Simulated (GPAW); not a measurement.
# O K ELNES/XANES of KClO3 (R3m) from DFT

Aim: the near-edge shape at the O K edge of KClO3 (R3m), and what the core hole does to it.

Calculated with GPAW 26.7.0; X-ray absorption from dipole matrix elements to empty bands, plane-wave PAW LDA.

### 1. Starting point

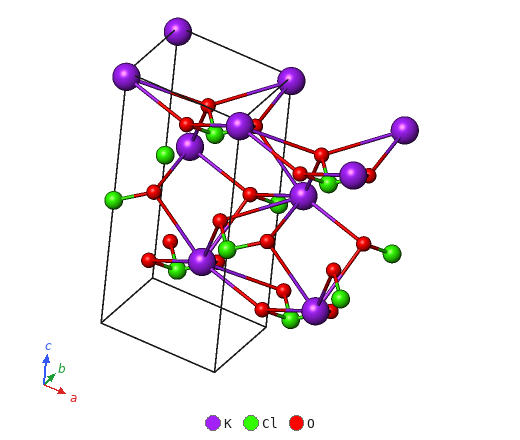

Start, viewed slightly off an axis; potassium purple, chlorine green, oxygen red. 2×1×1 cells are drawn. This picture shows the conventional cell, with its axes. Bonds to atoms that aren't drawn are left out. Some periodic images of atoms are drawn too.

### 2. Ground state of the crystal

The ground state comes first: it tells whether the system has a gap, which decides how the excited electron is treated.

File scf.py:

```python
import numpy as np
from ase import Atoms
from ase.parallel import parprint, paropen
from gpaw import GPAW, PW, FermiDirac, Mixer, MixerDif, setup_paths
from gpaw.test import gen
setup_paths.insert(0, '.')
gen('O', name='nch1s', xcname='LDA', corehole=(1, 0, 0), write_xml=True)
from gpaw.mpi import world
world.barrier()

atoms = Atoms('KClO3',
    cell=[[2.9120082, 1.68124872, 3.0349034],
     [-2.9120082, 1.68124872, 3.0349034],
     [0, -3.36249744, 3.0349034]],
    scaled_positions=[[0.981463, 0.981463, 0.981463],
     [0.489136, 0.489136, 0.489136],
     [0.412752, 0.412752, 0.828861],
     [0.412752, 0.828861, 0.412752],
     [0.828861, 0.412752, 0.412752]],
    pbc=True)
atoms.calc = calc = GPAW(legacy_gpaw=True, mode=PW(500), xc='LDA', setups={2: 'nch1s'},
    kpts={'size': (6, 6, 6), 'gamma': True}, occupations=FermiDirac(0.05),
    charge=0, mixer=Mixer(0.1, 5, 50), maxiter=150,
    convergence={'density': 0.0001}, txt='scf.txt')
energy = atoms.get_potential_energy() + calc.get_reference_energy()
ef = calc.get_fermi_level()
out = dict(energy=energy, fermi=ef, forces=atoms.get_forces().tolist())
parprint(f'all-electron energy {energy:.4f} eV, Fermi level {ef:.4f} eV')
ev = np.array([[calc.get_eigenvalues(k, s) for k in range(len(calc.get_ibz_k_points()))] for s in range(calc.get_number_of_spins())])
out['homo'], out['lumo'], out['counts'] = ev[ev < ef].max(), ev[ev > ef].min(), sorted(set((ev < ef).sum((0, 2)).tolist()))
out['filled'] = (ev[:, 0] < ef).sum(1).tolist()
import json
with paropen('out.json', 'w') as f:
    json.dump(out, f)
```

Run with:

```bash
OMP_NUM_THREADS=1 mpirun -n 4 gpaw python scf.py
```

Numbers of over 12 decimals in the logs are rounded to 6 here.

Log:

```text
Input parameters:
  convergence: {density: 0.0001}
  kpts: {gamma: True,
         size: (6, 6, 6)}
  maxiter: 150
  mixer: {backend: pulay,
          beta: 0.1,
          method: separate,
          nmaxold: 5,
          weight: 50}
  mode: {ecut: 500.0,
         name: pw}
  occupations: {fixmagmom: False,
                name: fermi-dirac,
                width: 0.05}
  setups: {2: nch1s}

Initialize ...

[... PAW data sets ...]

Reference energy: -34943.523824  # eV

Spin-paired calculation

[... convergence settings ...]
Symmetries present (total): 2
  [... symmetry matrices ...]

216 k-points: 6 x 6 x 6 Monkhorst-Pack grid + [1/12,1/12,1/12]
68 k-points in the irreducible part of the Brillouin zone
       k-points in crystal coordinates                weights
   0:     0.00000000    0.00000000    0.00000000          1/216
   1:     0.00000000    0.00000000    0.16666667          2/216
   2:     0.00000000    0.00000000    0.33333333          2/216
   3:     0.00000000    0.00000000    0.50000000          1/216
   4:     0.16666667   -0.16666667    0.00000000          2/216
   5:     0.16666667   -0.16666667    0.16666667          4/216
   6:     0.16666667   -0.16666667    0.33333333          4/216
   7:     0.16666667   -0.16666667    0.50000000          2/216
   8:     0.16666667    0.00000000   -0.33333333          4/216
   9:     0.16666667    0.00000000   -0.16666667          4/216
          ...
  67:     0.50000000    0.50000000    0.50000000          1/216

Wave functions: Plane wave expansion
  Cutoff energy: 500.000 eV
  Number of coefficients (min, max): 2253, 2291
  Pulay-stress correction: 0.000000 eV/Ang^3 (de/decut=0.000000)
  Using FFTW library
  Wavefunction extrapolation:
    Improved wavefunction reuse through dual PAW basis

Occupation numbers: Fermi-Dirac:
  width: 0.0500  # eV

Eigensolver
   Davidson(niter=2)

Densities:
  Coarse grid: 24*24*24 grid
  Fine grid: 48*48*48 grid
  Total Charge: 0.000000

Density mixing:
  Method: separate
  Backend: pulay
  Linear mixing parameter: 0.1
  old densities: 5
  Width of damping distribution: 1.1
  Damping of long wavelength oscillations: 50

[... Hamiltonian set-up ...]
Number of atoms: 5
Number of atomic orbitals: 21
Number of bands in calculation: 21
Number of valence electrons: 34
Bands to converge: occupied

... initialized

Initializing position-dependent things.

Density initialized from atomic densities
Creating initial wave functions:
  21 bands from LCAO basis set

           K

         O     O
           Cl
          O

Atomic positions and initial magnetic moments

Positions:
   0 K      0.000000   -0.000000    8.935936    ( 0.0000,  0.0000,  0.0000)
   1 Cl    -0.000000    0.000000    4.453442    ( 0.0000,  0.0000,  0.0000)
   2 O      0.000000   -1.399165    5.020838    ( 0.0000,  0.0000,  0.0000)
   3 O     -1.211713    0.699583    5.020838    ( 0.0000,  0.0000,  0.0000)
   4 O      1.211713    0.699583    5.020838    ( 0.0000,  0.0000,  0.0000)

Unit cell:
           periodic     x           y           z      points  spacing
  1. axis:    yes    2.912008    1.681249    3.034903    24     0.1838
  2. axis:    yes   -2.912008    1.681249    3.034903    24     0.1838
  3. axis:    yes    0.000000   -3.362497    3.034903    24     0.1838

  Lengths:   4.529573   4.529573   4.529573
  Angles:   80.015030  80.015030  80.015030

Effective grid spacing dv^(1/3) = 0.1861

iter:   1   -27.822491
iter:   2   -25.695670   -0.84  -0.92
iter:   3   -23.892141   -0.77  -1.05
iter:   4   -23.863022   -1.59  -1.40
iter:   5   -23.809950   -2.38  -1.71
iter:   6   -23.810131   -3.78  -2.43
iter:   7   -23.808885c  -3.68  -2.57
iter:   8   -23.808648c  -4.70  -2.87
iter:   9   -23.808816c  -4.58  -3.00
iter:  10   -23.808515c  -4.59  -2.99
iter:  11   -23.808506c  -5.78  -3.71
iter:  12   -23.808504c  -6.59  -3.92
iter:  13   -23.808502c  -6.76  -4.02c
iter:  14   -23.808502c  -7.66c -4.33c

Converged after 14 iterations.

Dipole moment: (0.000000, -0.000000, 6.314377) |e|*Ang

Energy contributions relative to reference atoms: (reference = -34943.523824)

Kinetic:         +1.845362
Potential:       +4.450695
External:        +0.000000
XC:             -29.547353
Entropy (-ST):   +0.000000
Local:           -0.557206
SIC:             +0.000000
--------------------------
Free energy:    -23.808502
Extrapolated:   -23.808502

Showing only first 2 kpts
 Kpt  Band  Eigenvalues  Occupancy
  0    15     -0.19087    2.00000
  0    16      0.11003    2.00000
  0    17      5.90504    0.00000
  0    18      7.19785    0.00000

  1    15     -0.09870    2.00000
  1    16      0.06188    2.00000
  1    17      6.17463    0.00000
  1    18      7.00803    0.00000

Fermi level: 2.91929

Gap: 5.045 eV
Transition (v -> c):
  (s=0, k=67, n=16, [0.50, 0.50, 0.50]) -> (s=0, k=67, n=17, [0.50, 0.50, 0.50])
No difference between direct/indirect transitions

Forces in eV/Ang:
  0 K     0.00000   -0.00000    0.12705
  1 Cl    0.00000    0.00000    0.11831
  2 O     0.00000    0.14882   -0.08110
  3 O     0.12888   -0.07441   -0.08110
  4 O    -0.12888   -0.07441   -0.08110
Scalar-relativistic atomic LDA calculation for O (Oxygen, Z=8)
Core hole in 1s state (1s occupation: 2.0)
300 radial gridpoints.
|------------------------------------------------|
|------------------------------------------------|
[... the atom generator's iteration count ...]

Energy contributions:
-------------------------
Kinetic:      +74.266897
XC:            -7.772280
Potential:   -141.018865
-------------------------
Total:        -74.524248

state      eigenvalue         ekin         rmax
-----------------------------------------------
1s^2.0 :   -18.772897    28.821965        0.130
2s^2.0 :    -0.872866     3.204810        0.874
2p^4.0 :    -0.337925     2.553337        0.813
-----------------------------------------------
(units: Bohr and Hartree)

Generating PAW setup
Kinetic energy of the core from tauc = 57.689706
Cutoffs:
rc(s)=1.300
rc(p)=1.130
rc(d)=1.170
rc(vbar)=1.300
rc(comp)=1.260
rc(nct)=1.300

Kinetic energy of the core states: 57.643930
Charge: 0.0
Core electrons: 2.0
Valence electrons: 6.0
Pseudo-core charge: 0.000776
Shape function alpha=6.299
Pseudo-electron charge 5.666261
state    eigenvalue         norm
--------------------------------
2s(2) :    -0.872866     1.079797
*s    :     0.127134
2p(4) :    -0.337925     0.876472
*p    :     0.662075
*d    :     0.000000
--------------------------------

Diagonalizing with gridspacing h=0.050

state   all-electron     PAW
-------------------------------
2s:      -0.872866    -0.873954
2p:      -0.337925    -0.341740
*d:                    0.050276
*f:                    0.077289
-------------------------------
all-electron energy -34967.3323 eV, Fermi level 2.9193 eV
```

The job ended after 13 s (4 MPI ranks of Arm Neoverse V2, shared host; peak memory 0.21 GiB).

The mesh shows a gap of 5.04 eV, so the hole is first treated in a charged cell, without the excited electron.

### 3. Spectrum without a core hole, O atom 3

Without a hole the spectrum is the empty density of states of the right symmetry on the absorber, weighted by matrix elements. It needs only the small cell and serves as the baseline. The data set with a hole of occupation 0 only carries the core orbital.

The absorber has 1 Cl at 1.51 Å (terminal, site symmetry m).

File xas.py:

```python
import numpy as np
from ase import Atoms
from ase.parallel import parprint, paropen
from gpaw import GPAW, PW, FermiDirac, Mixer, MixerDif, setup_paths
from gpaw.test import gen
setup_paths.insert(0, '.')
gen('O', name='nch1s', xcname='LDA', corehole=(1, 0, 0), write_xml=True)
from gpaw.mpi import world
world.barrier()

atoms = Atoms('KClO3',
    cell=[[2.9120082, 1.68124872, 3.0349034],
     [-2.9120082, 1.68124872, 3.0349034],
     [0, -3.36249744, 3.0349034]],
    scaled_positions=[[0.981463, 0.981463, 0.981463],
     [0.489136, 0.489136, 0.489136],
     [0.412752, 0.412752, 0.828861],
     [0.412752, 0.828861, 0.412752],
     [0.828861, 0.412752, 0.412752]],
    pbc=True)
atoms.calc = calc = GPAW(legacy_gpaw=True, mode=PW(500), xc='LDA', setups={2: 'nch1s'},
    kpts={'size': (6, 6, 6), 'gamma': True}, occupations=FermiDirac(0.02),
    charge=0, mixer=Mixer(0.1, 5, 50), maxiter=150,
    convergence={'density': 0.0001}, txt='scf.txt')
energy = atoms.get_potential_energy() + calc.get_reference_energy()
ef = calc.get_fermi_level()
out = dict(energy=energy, fermi=ef, forces=atoms.get_forces().tolist())
parprint(f'all-electron energy {energy:.4f} eV, Fermi level {ef:.4f} eV')
ev = np.array([[calc.get_eigenvalues(k, s) for k in range(len(calc.get_ibz_k_points()))] for s in range(calc.get_number_of_spins())])
out['homo'], out['lumo'], out['counts'] = ev[ev < ef].max(), ev[ev > ef].min(), sorted(set((ev < ef).sum((0, 2)).tolist()))
out['filled'] = (ev[:, 0] < ef).sum(1).tolist()

from ase.units import Ha
from gpaw.xas import dipole_matrix_elements
nb = int(calc.get_number_of_electrons() / 2) + 56
top, nb = nb, nb + 8 + nb // 12
nscf = calc.fixed_density(kpts={'size': (4, 4, 4), 'gamma': True}, nbands=nb,
    convergence={'bands': top, 'eigenstates': 1e-5}, maxiter=60, txt='nscf.txt')
cell = atoms.cell.array
ops = [cell.T @ U.T @ np.linalg.inv(cell.T) for U in nscf.wfs.kd.symmetry.op_scc]
filled = [17]  # bands filled in the ground state, by spin
E = np.arange(-25, 34, 0.1)
fwhm = np.interp(E, [4, 25], [0.9, 3.5])
Y, X, zero, highest = 0, 0, 1e9, 1e9
for spin in range(nscf.get_number_of_spins()):
    wfs = nscf.wfs
    A = dipole_matrix_elements(wfs.setups[2])
    eps = np.zeros((wfs.kd.nibzkpts, nb))
    d = np.zeros((3, A.shape[1], wfs.kd.nibzkpts, nb), complex)
    for kpt in wfs.kpt_u:
        if kpt.s == spin and 2 in kpt.P_ani:
            eps[kpt.k] = kpt.eps_n * Ha
            d[:, :, kpt.k] = (kpt.weight * wfs.nspins / 2) ** 0.5 * np.inner(A, kpt.P_ani[2])
    world.sum(eps)
    world.sum(d)
    T = np.einsum('amkn,bmkn->abkn', d, d.conj()).real
    T = sum(np.einsum('ai,ijkn,bj->abkn', R, T, R) for R in ops) / len(ops)
    empty = np.ones_like(eps, bool) & (np.arange(nb) >= filled[spin])
    zero, highest = min(zero, eps[empty].min()), min(highest, eps[:, top - 1].min())
    lines = [(eps, T, empty)] if spin == 0 else lines + [(eps, T, empty)]
for eps, T, empty in lines:
    f = np.einsum('aakn->akn', T).reshape(3, -1)
    x = eps.ravel() - zero
    w = np.interp(x, E, fwhm) / 2.35482
    g = np.exp(-0.5 * ((E[:, None] - x) / w) ** 2) / (w * (2 * np.pi) ** 0.5)
    Y = Y + (f * empty.ravel()) @ g.T
    X = X + (f * ~empty.ravel()) @ g.T
out.update(E=E.round(2).tolist(), xas=Y.tolist(), xes=X.tolist(), zero=zero, valid=highest - zero, nk=len(eps), nb=nb)
for i in range(0, len(E), 10):
    parprint(f'{E[i]:7.2f}', *(f'{v:10.3e}' for v in Y[:, i]))
import json
with paropen('out.json', 'w') as f:
    json.dump(out, f)
```

Run with:

```bash
OMP_NUM_THREADS=1 mpirun -n 4 gpaw python xas.py
```

Log:

```text
Input parameters:
  convergence: {density: 0.0001}
  kpts: {gamma: True,
         size: (6, 6, 6)}
  maxiter: 150
  mixer: {backend: pulay,
          beta: 0.1,
          method: separate,
          nmaxold: 5,
          weight: 50}
  mode: {ecut: 500.0,
         name: pw}
  occupations: {fixmagmom: False,
                name: fermi-dirac,
                width: 0.02}
  setups: {2: nch1s}

Initialize ...

[...]
*p    :     0.662075
*d    :     0.000000
--------------------------------

Diagonalizing with gridspacing h=0.050

state   all-electron     PAW
-------------------------------
2s:      -0.872866    -0.873954
2p:      -0.337925    -0.341740
*d:                    0.050276
*f:                    0.077289
-------------------------------
all-electron energy -34967.3323 eV, Fermi level 2.9193 eV
[...]
32.00  4.821e-05  4.858e-05  4.712e-05
  33.00  4.721e-05  4.523e-05  4.694e-05
[key lines of the parts left out:]
Converged after 14 iterations.
Dipole moment: (0.000000, -0.000000, 6.314377) |e|*Ang
Free energy:    -23.808502
Fermi level: 2.91929
```

Run time: 25 s. Hardware: 4 MPI ranks; peak memory 0.26 GiB; 1.7 min of CPU time.

The O K spectrum, O atom 3, no core hole (energy from the lowest empty level; intensity scaled to a mean of 1 over the first 20 eV; polarised curves are means over the symmetry-equivalent atoms):

| E (eV) | isotropic | ε ⊥ c | ε ∥ c |
| --- | --- | --- | --- |
| -2.0 | 0.00 | 0.00 | 0.00 |
| -0.5 | 0.14 | 0.12 | 0.16 |
| 1.0 | 3.07 | 2.98 | 3.24 |
| 2.5 | 1.37 | 1.61 | 0.89 |
| 4.0 | 0.91 | 1.11 | 0.53 |
| 5.5 | 1.02 | 1.27 | 0.51 |
| 7.0 | 0.72 | 0.72 | 0.71 |
| 8.5 | 0.71 | 0.69 | 0.75 |
| 10.0 | 1.08 | 1.04 | 1.17 |
| 11.5 | 0.80 | 0.64 | 1.12 |
| 13.0 | 0.54 | 0.57 | 0.48 |
| 14.5 | 0.56 | 0.63 | 0.41 |
| 16.0 | 0.63 | 0.65 | 0.59 |
| 17.5 | 0.73 | 0.69 | 0.83 |
| 19.0 | 0.82 | 0.81 | 0.83 |
| 20.5 | 0.82 | 0.84 | 0.80 |
| 22.0 | 0.78 | 0.79 | 0.76 |
| 23.5 | 0.63 | 0.65 | 0.60 |
| 25.0 | 0.55 | 0.58 | 0.49 |
| 26.5 | 0.55 | 0.59 | 0.47 |
| 28.0 | 0.57 | 0.60 | 0.51 |
| 29.5 | 0.55 | 0.57 | 0.53 |
| 31.0 | 0.50 | 0.51 | 0.48 |

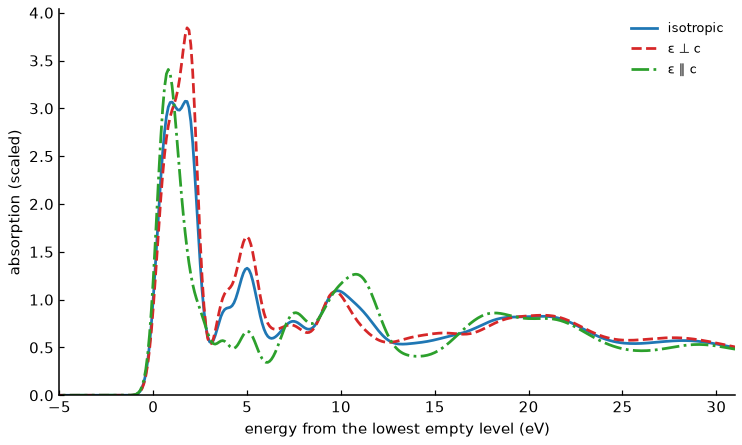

The O K edge, O atom 3, no core hole: main maxima at 1.0, 1.7 and 5.0 eV.

Main maxima below 24 eV (height): 1.0 eV (3.07), 1.7 eV (3.07), 5.0 eV (1.33), 7.5 eV (0.77), 9.8 eV (1.09) and 20.8 eV (0.83). A K edge sees empty p states on the absorber.

The same matrix elements for filled bands give the O K emission of O atom 3 (ground-state approximation; energy from the lowest empty level, largest value 1):

| E (eV) | emission |
| --- | --- |
| -24.0 | 0.06 |
| -22.5 | 0.00 |
| -21.0 | 0.00 |
| -19.5 | 0.00 |
| -18.0 | 0.00 |
| -16.5 | 0.01 |
| -15.0 | 0.01 |
| -13.5 | 0.00 |
| -12.0 | 0.36 |
| -10.5 | 0.04 |
| -9.0 | 0.01 |
| -7.5 | 0.72 |
| -6.0 | 0.86 |
| -4.5 | 0.07 |
| -3.0 | 0.00 |
| -1.5 | 0.00 |
| 0.0 | 0.00 |
| 1.5 | 0.00 |
| 3.0 | 0.00 |

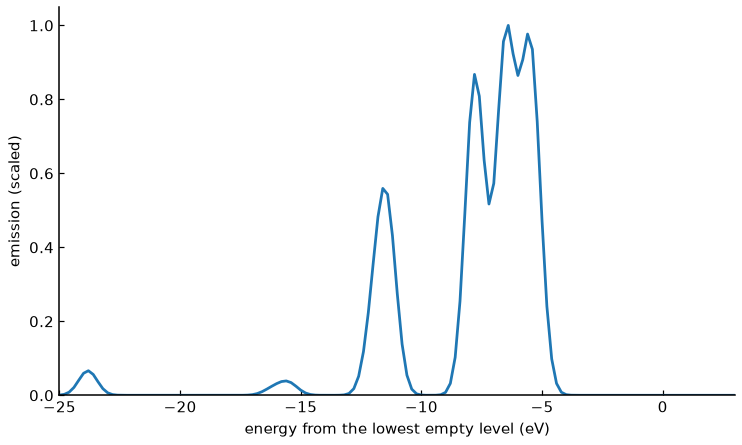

X-ray emission from the filled bands.

Emission maxima: -23.8 eV (0.07), -11.6 eV (0.56), -7.8 eV (0.87), -6.4 eV (1.00) and -5.6 eV (0.98).

### 4. Supercell without a hole, the energy reference

The photon energy needs a difference of total energies, so the cell and mesh of the coming hole run are first run without a hole.

scf.py: that of step 2 with these lines changed.

```diff
@@ -10,14 +10,29 @@
 
-atoms = Atoms('KClO3',
-    cell=[[2.9120082, 1.68124872, 3.0349034],
-     [-2.9120082, 1.68124872, 3.0349034],
-     [0, -3.36249744, 3.0349034]],
+atoms = Atoms('K4Cl4O12',
+    cell=[[-5.8240164, -3.36249744, 3.0349034],
+     [5.8240164, -3.36249744, 3.0349034],
+     [0, 6.72499487, 3.0349034]],
     scaled_positions=[[0.981463, 0.981463, 0.981463],
+     [0.481463, 0.481463, 0.981463],
+     [0.481463, 0.981463, 0.481463],
+     [0.981463, 0.481463, 0.481463],
      [0.489136, 0.489136, 0.489136],
-     [0.412752, 0.412752, 0.828861],
-     [0.412752, 0.828861, 0.412752],
-     [0.828861, 0.412752, 0.412752]],
+     [0.989136, 0.989136, 0.489136],
+     [0.989136, 0.489136, 0.989136],
+     [0.489136, 0.989136, 0.989136],
+     [0.6208065, 0.6208065, 0.412752],
+     [0.1208065, 0.1208065, 0.412752],
+     [0.1208065, 0.6208065, 0.912752],
+     [0.6208065, 0.1208065, 0.912752],
+     [0.6208065, 0.412752, 0.6208065],
+     [0.1208065, 0.912752, 0.6208065],
+     [0.1208065, 0.412752, 0.1208065],
+     [0.6208065, 0.912752, 0.1208065],
+     [0.412752, 0.6208065, 0.6208065],
+     [0.912752, 0.1208065, 0.6208065],
+     [0.912752, 0.6208065, 0.1208065],
+     [0.412752, 0.1208065, 0.1208065]],
     pbc=True)
-atoms.calc = calc = GPAW(legacy_gpaw=True, mode=PW(500), xc='LDA', setups={2: 'nch1s'},
-    kpts={'size': (6, 6, 6), 'gamma': True}, occupations=FermiDirac(0.05),
+atoms.calc = calc = GPAW(legacy_gpaw=True, mode=PW(500), xc='LDA', setups={8: 'nch1s'},
+    kpts={'size': (2, 2, 2), 'gamma': True}, occupations=FermiDirac(0.02),
     charge=0, mixer=Mixer(0.1, 5, 50), maxiter=150,
```

Run with:

```bash
OMP_NUM_THREADS=1 mpirun -n 4 gpaw python scf.py
```

Log:

```text
Input parameters:
  convergence: {density: 0.0001}
  kpts: {gamma: True,
         size: (2, 2, 2)}
  maxiter: 150
  mixer: {backend: pulay,
          beta: 0.1,
          method: separate,
          nmaxold: 5,
          weight: 50}
  mode: {ecut: 500.0,
         name: pw}
  occupations: {fixmagmom: False,
                name: fermi-dirac,
                width: 0.02}
  setups: {8: nch1s}

Initialize ...

[...]
2s(2) :    -0.872866     1.079797
*s    :     0.127134
2p(4) :    -0.337925     0.876472
*p    :     0.662075
*d    :     0.000000
--------------------------------

Diagonalizing with gridspacing h=0.050

state   all-electron     PAW
-------------------------------
2s:      -0.872866    -0.873954
2p:      -0.337925    -0.341740
*d:                    0.050276
*f:                    0.077289
-------------------------------
all-electron energy -139869.3073 eV, Fermi level 2.9192 eV
[key lines of the parts left out:]
Converged after 14 iterations.
Dipole moment: (-0.000000, 0.000000, 31.712281) |e|*Ang
Free energy:    -95.211964
Fermi level: 2.91915
```

Wall time 30 s (4 MPI ranks); peak memory 0.3 GiB.

Reference energy: -139869.307 eV with the cores included.

[end of part 1 of 3]

[Banner, clock and machine lines of the logs are left out without a mark of their own.]

[Logs are printed without paths, hosts, clocks, repeated set-up lines and the standing remarks that a program may print on its own settings, such as how far it seeks lower states.]

[Hosts, paths, dates, database ids (printed as entryN), source tags and the programs' standing remarks are cut or masked in the printed files.]

[Lists of maxima count a maximum above −3 eV only where it reaches 4 % of the highest in the window and stands out from its surroundings by 2 % of it (1.5 % where it reaches 55 %); shoulders and weaker maxima are passed over, and of the rest the first, up to two pre-edge ones and the few strongest are named.]
